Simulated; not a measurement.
Single-point calculation of AlN

AlN (slab, 12 atoms in the cell), computed with DFT PBE, scalar-relativistic, plane waves, PAW, no spin polarisation.

The structure derives from an entry of the Crystallography Open Database. It belongs to a series of runs on one base structure; here: the film alone at its places in the stack. Figures and captions count atoms from 1; the log counts them from 0 in places.

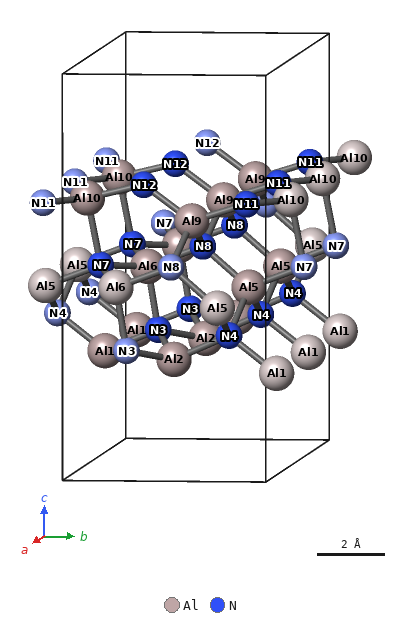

Fig. 1: The structure (ball-and-stick view of the 2 × 1 repeat of the cell, with the vacuum cut short, seen slightly off an axis; neighbours outside the cell are drawn fainter; atoms are numbered from 1 in the order of the input).

**Results in brief**

```tsv
quantity	value
outcome	converged
electrons treated	48
free energy	−5535.2422 eV
work function, top face	7.04 eV
work function, bottom face	4.21 eV
Fermi energy	−2.327 eV
gap on the k-point mesh	0.03 eV
work function (upper face)	7.04 eV
largest force (length of the vector)	2.074 eV/Å
hardware	4 threads of Intel Xeon @ 2.50GHz (Skylake/Cascade Lake), 189 GiB of memory available, shared host
wall time	58 s (CPU time 2.6 min)
peak memory	1 GiB
```

**Remarks**

Warnings of the run: the exchange-correlation potential is rough where the density is thin.

**Input file**
```yaml
crystal:
  lattice:
    - [3.2184289305, 0.0, 0.0]
    - [-1.6092144652, 5.9378516464, 0.0]
    - [0.0, 0.0, 28.5746486421]
  atoms:
    - { symbol: Al, position: [0.1653044524, 0.0789853937, 0.5345376829] }
    - { symbol: Al, position: [-0.1080779335, 0.5317774913, 0.5424377189] }
    - { symbol: "N", position: [0.3078138268, 0.3627377719, 0.5610576229] }
    - { symbol: "N", position: [0.0387839915, 0.825268217, 0.5720620906] }
    - { symbol: Al, position: [0.5497229594, 0.847266427, 0.6133194021] }
    - { symbol: Al, position: [0.2794035437, 0.3067970211, 0.6287510082] }
    - { symbol: "N", position: [0.6962709586, 0.1406243512, 0.6393301243] }
    - { symbol: "N", position: [0.4264411361, 0.6007028861, 0.6542363834] }
    - { symbol: Al, position: [-0.0601387854, 0.6275698796, 0.6934331115] }
    - { symbol: Al, position: [0.6612759975, 0.0700680655, 0.7108760215] }
    - { symbol: "N", position: [0.0853457137, 0.9181281212, 0.7151701145] }
    - { symbol: "N", position: [0.8114144593, 0.3698758448, 0.7291502939] }
basis:
  ecutwfc: 420
kpoints:
  mp_grid: { grid: [9, 5, 1] }
hamiltonian:
  xc: pbe
scf:
  occupations: { method: gaussian, width: 0.05 }
output:
  forces: true
  stress: true
  eigenvalues: true
  write_density: true
  write_potential: true
  elf: true
  volumetric_format: npy
efield:
  axis: 3
  dipole_correction: true
  ramp_width: 0.04
```

Launched with:
```bash
dft run input.yaml --threads 4 --pin off --max-ram 10240MiB --backend cpu --events-out ev --progress --plain --runs-dir out
```

**Log**
```
Engine: dft, x86_64-unknown-linux-gnu
Pseudopotentials: kind: paw
Pseudopotential: Al, paw, valence charge 3, recommended cutoff 420 eV (normal), Al.paw
Pseudopotential: N, paw, valence charge 5, recommended cutoff 420 eV (normal), N.paw
Functional definition: PBE
  parameter kappa = 0.804
  parameter beta = 0.06672455060314922
  exchange = pbe_x(kappa = kappa, mu = beta*pi^2/3)
  correlation = pbe_c(beta = beta)
Crystal: 12 atoms, lattice volume = 546.077 Å³
Basis set: ecut = 420 eV, 10705 PW (Γ), exchange–correlation on 48×90×384 points (8 copies of the dense FFT grid, shifted against one another)
Bands: 36, of which v1, the nominal top of the filled ones, is band 24 counted from 1 (23 counted from 0)
Symmetry: 1 space group operations
Space group: P1 (ITA 1), of the structure as read, at distance tolerance 8.2e-5 Å
k-points: 23 of 45 (time reversal used)
Non-local potential: Al, projectors of the file, l = 0: 2, l = 1: 2, l = 2: 1
Non-local potential: N, projectors of the file, l = 0: 2, l = 1: 2, l = 2: 1
PAW form: soft (Blöchl's): semilocal exchange-correlation on the pseudo side does not see the compensation charge
PAW one-centre angular grid: Al, 110 points (default); XC on 64 Gauss nodes
PAW one-centre angular grid: N, 110 points (default); XC on 64 Gauss nodes
Initial density: superposition of atomic densities (neutral atoms: chi_scale 0, normalization atom), corrected by the library's trained network
Initial wavefunctions: pseudopotential atomic-orbital guess
Functional: x = pbe(κ = 0.804, μ = 0.2195149727645171), c = pbe(β = 0.06672455060314922)
SCF iter   1: F=—  HF=-5535.611699 eV  |F-HF|=—  |Δ(HF+E_count)|=         —  Δρ=1.58e-2  dr2=1.48e1  ethr=1.77e-3  p=-0.201 e·Å  D=-6.65e-2 V/Å  ΔV_dip=1.90 eV  dr2_dipole=4.43e0  V_vac-E_F(+/−)=6.69/4.79 eV  ⟨swp⟩=10.0  Hψ=5336  notcnv=0  defer=56
efield: sawtooth ramp at fractional position 0.1118 (placed from the atoms, in the widest stretch of the axis that holds none; the zero of the levels goes with the place), width 0.0400; the density the first Hamiltonian is built on has a dipole p = -0.201 e·Å; the dipole correction subtracts the counter field D = -6.65e-2 V/Å, which shifts the + side's vacuum level by +1.90 eV against the − side's; the planar-averaged density in the ramp window peaks in size at 9.5e-7 e/Å³
preconditioner: auto → LDOS  [insulator: Δε(μ)=0.114 eV  Ē_g=10.588 eV  σ=0.050 eV  W_gap=0.89  n_scr=42 (ndim 8)  ℏωp=11.0 eV  f_vac=0.668  D(μ)=1.37/eV (n_scr^D=6)  ε∞_Penn≈2.1  β→1.0]
SCF iter   2: F=—  HF=-5536.237812 eV  |F-HF|=—  |Δ(HF+E_count)|=   6.26e-1  Δρ=3.30e-2  dr2=6.04e1  ethr=1.77e-3  p=-0.404 e·Å  D=-1.34e-1 V/Å  ΔV_dip=3.82 eV  dr2_dipole=1.77e1  V_vac-E_F(+/−)=7.19/3.37 eV  ⟨swp⟩=4.1  Hψ=1574  notcnv=0  defer=154  recentre
SCF iter   3: F=—  HF=-5535.275030 eV  |F-HF|=—  |Δ(HF+E_count)|=   9.63e-1  Δρ=5.91e-3  dr2=1.27e0  ethr=1.77e-3  p=-0.268 e·Å  D=-8.88e-2 V/Å  ΔV_dip=2.54 eV  dr2_dipole=3.72e-1  V_vac-E_F(+/−)=6.90/4.36 eV  ⟨swp⟩=3.7  Hψ=1531  notcnv=0  defer=112
SCF iter   4: F=—  HF=-5535.250187 eV  |F-HF|=—  |Δ(HF+E_count)|=   2.48e-2  Δρ=3.01e-3  dr2=1.81e-1  ethr=1.77e-3  p=-0.287 e·Å  D=-9.50e-2 V/Å  ΔV_dip=2.72 eV  dr2_dipole=3.69e-2  V_vac-E_F(+/−)=6.97/4.25 eV  ⟨swp⟩=1.6  Hψ=891  notcnv=0  defer=112
SCF iter   5: F=—  HF=-5535.243467 eV  |F-HF|=—  |Δ(HF+E_count)|=   6.72e-3  Δρ=2.57e-3  dr2=7.93e-2  ethr=3.77e-4  p=-0.292 e·Å  D=-9.68e-2 V/Å  ΔV_dip=2.77 eV  dr2_dipole=8.69e-3  V_vac-E_F(+/−)=6.98/4.22 eV  ⟨swp⟩=1.8  Hψ=820  notcnv=0  defer=122
SCF iter   6: F=—  HF=-5535.238809 eV  |F-HF|=—  |Δ(HF+E_count)|=   4.66e-3  Δρ=1.05e-3  dr2=2.01e-2  ethr=1.65e-4  p=-0.296 e·Å  D=-9.82e-2 V/Å  ΔV_dip=2.81 eV  dr2_dipole=3.76e-3  V_vac-E_F(+/−)=7.01/4.21 eV  ⟨swp⟩=1.7  Hψ=788  notcnv=0  defer=122
SCF iter   7: F=—  HF=-5535.241782 eV  |F-HF|=—  |Δ(HF+E_count)|=   2.97e-3  Δρ=7.13e-4  dr2=5.37e-3  ethr=4.19e-5  p=-0.298 e·Å  D=-9.87e-2 V/Å  ΔV_dip=2.82 eV  dr2_dipole=2.39e-4  V_vac-E_F(+/−)=7.02/4.20 eV  ⟨swp⟩=2.0  Hψ=1112  notcnv=0  defer=122
SCF iter   8: F=—  HF=-5535.241817 eV  |F-HF|=—  |Δ(HF+E_count)|=   3.54e-5  Δρ=3.13e-4  dr2=1.69e-3  ethr=1.12e-5  p=-0.299 e·Å  D=-9.92e-2 V/Å  ΔV_dip=2.83 eV  dr2_dipole=1.04e-4  V_vac-E_F(+/−)=7.03/4.20 eV  ⟨swp⟩=2.0  Hψ=808  notcnv=0  defer=122
SCF iter   9: F=—  HF=-5535.241935 eV  |F-HF|=—  |Δ(HF+E_count)|=   1.18e-4  Δρ=3.12e-4  dr2=1.73e-3  ethr=3.53e-6  p=-0.298 e·Å  D=-9.89e-2 V/Å  ΔV_dip=2.83 eV  dr2_dipole=3.42e-4  V_vac-E_F(+/−)=7.04/4.21 eV  ⟨swp⟩=2.3  Hψ=1097  notcnv=0  defer=122
SCF iter  10: F=—  HF=-5535.241940 eV  |F-HF|=—  |Δ(HF+E_count)|=   4.62e-6  Δρ=2.17e-4  dr2=7.42e-4  ethr=3.53e-6  p=-0.299 e·Å  D=-9.90e-2 V/Å  ΔV_dip=2.83 eV  dr2_dipole=9.61e-5  V_vac-E_F(+/−)=7.04/4.21 eV  ⟨swp⟩=1.3  Hψ=713  notcnv=0  defer=122
SCF iter  11: F=—  HF=-5535.241958 eV  |F-HF|=—  |Δ(HF+E_count)|=   1.80e-5  Δρ=8.18e-5  dr2=1.24e-4  ethr=1.55e-6  p=-0.299 e·Å  D=-9.90e-2 V/Å  ΔV_dip=2.83 eV  dr2_dipole=2.30e-5  V_vac-E_F(+/−)=7.04/4.21 eV  ⟨swp⟩=1.2  Hψ=707  notcnv=0  defer=122
SCF iter  12: F=—  HF=-5535.241959 eV  |F-HF|=—  |Δ(HF+E_count)|=   9.57e-7  Δρ=4.38e-5  dr2=2.12e-5  ethr=2.58e-7  p=-0.299 e·Å  D=-9.91e-2 V/Å  ΔV_dip=2.83 eV  dr2_dipole=4.99e-7  V_vac-E_F(+/−)=7.04/4.21 eV  ⟨swp⟩=1.2  Hψ=725  notcnv=0  defer=122
SCF iter  13: F=—  HF=-5535.242151 eV  |F-HF|=—  |Δ(HF+E_count)|=   1.92e-4  Δρ=1.31e-5  dr2=1.27e-6  ethr=4.41e-8  p=-0.299 e·Å  D=-9.91e-2 V/Å  ΔV_dip=2.83 eV  dr2_dipole=1.43e-7  V_vac-E_F(+/−)=7.04/4.21 eV  ⟨swp⟩=2.3  Hψ=1115  notcnv=0  defer=122
SCF iter  14: F=—  HF=-5535.242153 eV  |F-HF|=—  |Δ(HF+E_count)|=   1.45e-6  Δρ=7.22e-6  dr2=3.01e-7  ethr=2.64e-9  p=-0.299 e·Å  D=-9.91e-2 V/Å  ΔV_dip=2.83 eV  dr2_dipole=1.20e-8  V_vac-E_F(+/−)=7.04/4.21 eV  ⟨swp⟩=1.7  Hψ=979  notcnv=0  defer=122
SCF iter  15: F=—  HF=-5535.242153 eV  |F-HF|=—  |Δ(HF+E_count)|=   5.13e-7  Δρ=4.54e-6  dr2=1.93e-7  ethr=2.08e-10  p=-0.299 e·Å  D=-9.91e-2 V/Å  ΔV_dip=2.83 eV  dr2_dipole=2.40e-9  V_vac-E_F(+/−)=7.04/4.21 eV  ⟨swp⟩=29.7  Hψ=8929  notcnv=0
SCF iter  16: F=-5535.242154 eV  HF=-5535.242153 eV  |F-HF|=1.27e-7  |Δ(HF+E_count)|=   2.07e-8  Δρ=2.94e-6  dr2=9.27e-8  ethr=2.08e-10  p=-0.299 e·Å  D=-9.91e-2 V/Å  ΔV_dip=2.83 eV  dr2_dipole=4.06e-9  V_vac-E_F(+/−)=7.04/4.21 eV  ⟨swp⟩=11.2  Hψ=6148  notcnv=0
SCF 1 converged in 16 iterations: F = -5535.242154 eV  dr2 = 9.27e-8
  greatest PAW one-centre occupation: 0.816 electrons in one spin orbital (limit 2), on the N atom at site 11 (counted from 0), in its partial waves of l = 0
```

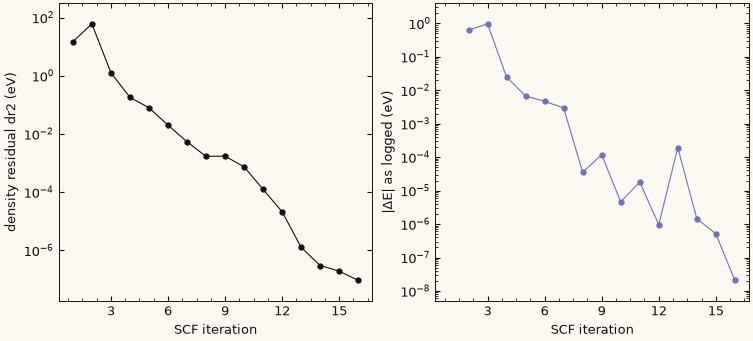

Fig. 2: Convergence of the self-consistent field: density residual dr2 and size of the energy change against the SCF iteration. The residual comes down, with one marked jump up, by a factor of about 4, at step 2.

```
WARN: The output density's exchange-correlation potential varies sharply where the density is thin. Do not read a vacuum level from v_tot or v_xc, or from such a field of the output density. On a cell that repeats whose density bears no net charge and no dipole along the vacuum's axis use v_es (v_loc + v_h of the components); under efield.dipole_correction with no amplitude use v_es + v_field, which holds any external_charges[].barrier, or the levels of the report's work_function block, which leave it out; under a non-zero efield.amplitude the vacuum is tilted and has no level; on a cell that repeats and bears such a dipole with no correction it is tilted too, and efield.dipole_correction with no amplitude gives each side of its ramp a level where efield: is served; in a cell that repeats whose density bears a net charge (total_charge, or a fill off its count) it is curved and has none; of a slab under crystal.periodic whose density bears no net charge use v_es, which has a level on each side, short of where the two are joined; of another it falls or rises all the way out and has none; of a slab beside external_charges read slab_vacuum_level instead, which it has where they leave it neutral. The grid or the basis barely resolves most such structure, and the values can differ between equally converged runs; as a rule a tighter scf.convergence.dr2_threshold does not remove it. Where the density itself ripples (under the LDA too) a higher basis.ecutwfc lessens it. The files hold the spikes' plane waves up to the density's cutoff. Files: v_tot_of_output_density and the like, and their columns of v_z.tsv (output.write_potential); v_xc_of_output_density and the like, and their columns of v_comp_z.tsv (output.write_potential_components). Measured: with its Gaussian average of σ = 0.25 Å subtracted twice, the exchange-correlation potential is over 0.1 eV at 29 of the grid points where the equally averaged density (valence and model cores) is under 1e-3 e/Å³, and 0.180 eV at the most among them, at an averaged density of 1.7e-7 e/Å³. The input density's (outcome.potential() and, of a run that writes arrays, v_tot and v_xc) is over 0.1 eV, so measured, at 327 points of its own thin density, 0.145 eV at the most. See output.write_potential in the manual, Limitations
SCF converged after 16 iterations
Free energy (F): -5535.242154 eV
Harris-Foulkes:  -5535.242153 eV  (|F-HF|=1.27e-7)
Internal energy: -5535.226346 eV  (E = F + TS)
E sigma→0 (E₀):  -5535.234250 eV
Entropy (-TS):   -0.015807 eV (-1.317 meV/atom)
Fermi energy:    -2.327297 eV
Dipole field:    D = -0.099028 V/Å  (p = -0.298848 e·Å, saw-weighted, corrected)
Work function:   Φ+ = 7.0375 eV   Φ− = 4.2078 eV
Levels:          The Fermi level and band energies are counted from a zero that moves with the ramp; work functions are not
--- Per-component energies (eV) ---
  E_band       = -396.558795
  E_kinetic    = 926.230234
  E_local      = -31717.648354  (includes V_loc(G=0)·N_el)
  E_nonlocal   = 333.528528
  E_hartree    = 15413.760262
  E_xc         = -598.359609
  E_vxc        = -630.791920  (∫ρ·V_xc dr)
  E_paw        = -3567.482188  (= ΣΔE_a)
  E_vpaw       = -135.994735  (= ΣTr[D̂ρ^β])
  E_aug_tail   = 0.000564  (compensation charges beyond the density's cutoff)
  E_efield     = 0.014797  (sawtooth field / dipole correction)
  E_vefield    = 0.585873  (∫n·V_field dr)
  E_ewald      = 13674.729419
  E_smearing   = -0.015807  (= −TS)
  E_closure    = -0.000000  (closes the sum)
  Σ components = -5535.242154   (vs F -5535.242154, Δ=0.00e0)
--- Forces (eV/Å), atoms counted from 1 ---
  atom   1  Al     0.00243828    -0.41674943    -1.09790126
  atom   2  Al     0.00903283    -0.36052578     2.04274675
  atom   3  N     -0.01167892     1.60520044    -1.29628639
  atom   4  N     -0.00234210    -0.85129426    -0.03220873
  atom   5  Al    -0.00026216    -0.10031195     0.13095610
  atom   6  Al     0.00091705     0.07894978     0.83978285
  atom   7  N      0.00423616     0.08239733    -0.60876751
  atom   8  N      0.00096751    -0.13818178    -0.22641046
  atom   9  Al     0.00132566     0.10219788     0.22289666
  atom  10  Al     0.00149431    -0.02744321     0.19463732
  atom  11  N     -0.00458179     0.03444975    -0.11833683
  atom  12  N     -0.00155647    -0.00869292    -0.05099724
  max |Σ_I F_I| component: 1.11e-4 eV/Å
--- Stress (GPa, compression-positive) ---
       -2.721390       0.002215      -0.002967
        0.002215      -1.130816       0.128560
       -0.002967       0.128539       0.146261
  P = ⅓ Tr σ = -1.2353 GPa (-12.353 kbar)
--- Band table (eV; the first three rows and the last of 23) ---
  k-point 0: bands = ["-18.5591", "-17.3783", "-17.0158", "-16.0960", "-15.2060", "-14.5854", "-9.7019", "-8.6026", "-8.5339", "-7.0485", "-6.2400", "-5.9274", "-5.8119", "-5.7840", "-5.3545", "-4.5926", "-4.4770", "-4.4026", "-4.2065", "-3.6251", "-3.2735", "-3.2170", "-2.7298", "-2.4249", "-1.9384", "-1.6964", "0.1032", "0.4502", "1.6499", "1.8557", "2.5154", "2.8019", "3.3064", "3.6395", "3.7845", "4.3337"]
  k-point 1: bands = ["-18.4759", "-17.5037", "-16.9603", "-16.1929", "-15.1763", "-14.5969", "-9.4469", "-8.5902", "-8.3003", "-6.9196", "-6.6503", "-6.2129", "-5.8927", "-5.5303", "-5.2523", "-5.0920", "-4.5511", "-4.2995", "-4.1136", "-3.6623", "-3.2921", "-3.2460", "-2.6405", "-2.5158", "-2.0348", "-1.6940", "0.3322", "0.8714", "1.8319", "2.1094", "2.5962", "2.6911", "3.3651", "3.5053", "3.8900", "4.3059"]
  k-point 2: bands = ["-18.2627", "-17.7949", "-16.7842", "-16.4228", "-15.1166", "-14.6302", "-8.8052", "-8.4368", "-8.0024", "-7.5738", "-6.6363", "-6.1180", "-5.9854", "-5.8638", "-5.5234", "-5.1270", "-4.6243", "-4.4262", "-4.0045", "-3.8406", "-3.3257", "-3.1195", "-2.5995", "-2.5227", "-2.1995", "-1.6908", "0.8763", "1.5368", "2.1333", "2.4579", "2.7591", "2.9742", "3.0718", "3.4469", "3.7847", "3.8220"]
  k-point 22: bands = ["-17.5894", "-16.9978", "-16.2329", "-15.7589", "-14.7630", "-14.3863", "-9.3810", "-8.8017", "-8.3775", "-8.0255", "-7.4996", "-7.1399", "-6.6097", "-6.3675", "-6.0380", "-5.7443", "-5.4832", "-4.6812", "-4.5605", "-4.4402", "-3.9405", "-2.9416", "-2.4035", "-2.3468", "-2.0888", "-1.2803", "-0.6229", "0.8691", "2.2446", "2.6313", "3.1489", "3.4868", "3.9187", "4.1994", "4.5922", "4.7138"]
```

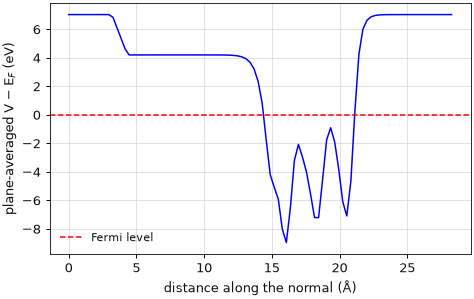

Fig. 3: Plane average of the electrostatic potential energy of an electron across the cell, from the Fermi level. The vacuum level lies 7.04 eV above the Fermi level on the upper side and 4.21 eV on the lower.

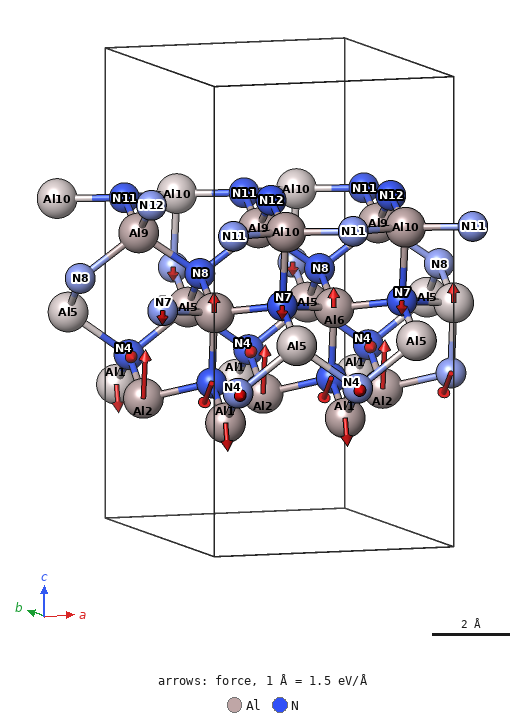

Fig. 4: Forces on the atoms as red arrows (ball-and-stick view of the 2 × 1 repeat of the cell, with the vacuum cut short, seen slightly off an axis; neighbours outside the cell are drawn fainter; atoms are numbered from 1 in the order of the input); the smallest are left out. The largest act on Al2 (2.07 eV/Å); N3 (2.06 eV/Å); Al1 (1.17 eV/Å); N4 (0.85 eV/Å), among others. The geometry is not a stationary point of this energy.

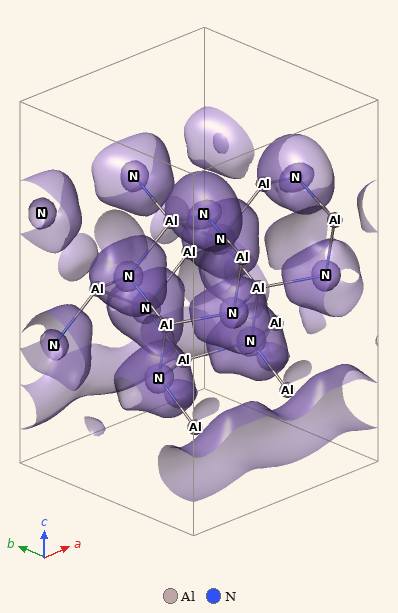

Fig. 5: Isosurface of the electron localisation function at 0.65 (purple), seen at an oblique angle. Core shells and regions of very low density are left out. Sticks mark near contacts. Counts are for one cell; the picture repeats the cell along the surface.  Values along the shortest contacts: Al–N (1.83 Å): the ELF is about 0.85 at the midpoint. In a PAW calculation such maps are meaningful between the atoms, not at the nuclei.

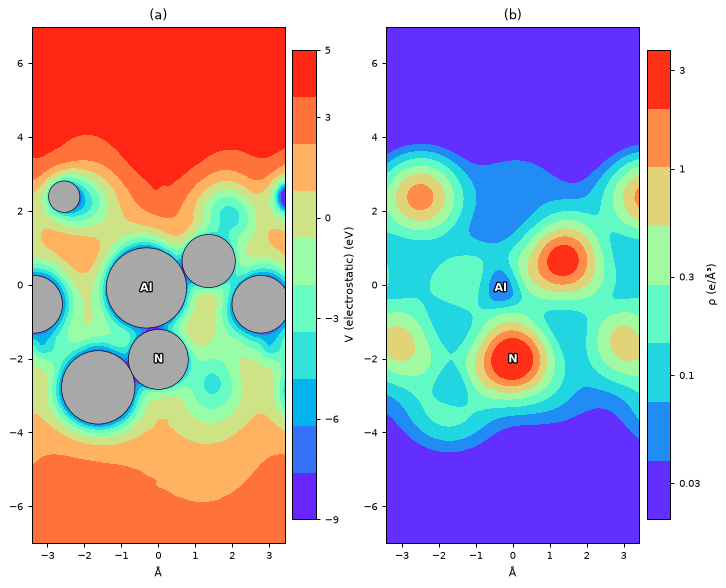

Fig. 6: (a) electrostatic potential energy of an electron; (b) valence electron density on the (11̄0) plane of the calculation cell, a cut from vacuum to vacuum. Grey discs, where drawn, cover atomic cores. Al–N (1.96 Å): the density is about 0.57 e/Å³ at the midpoint. The density dies away to nearly zero in the vacuum.
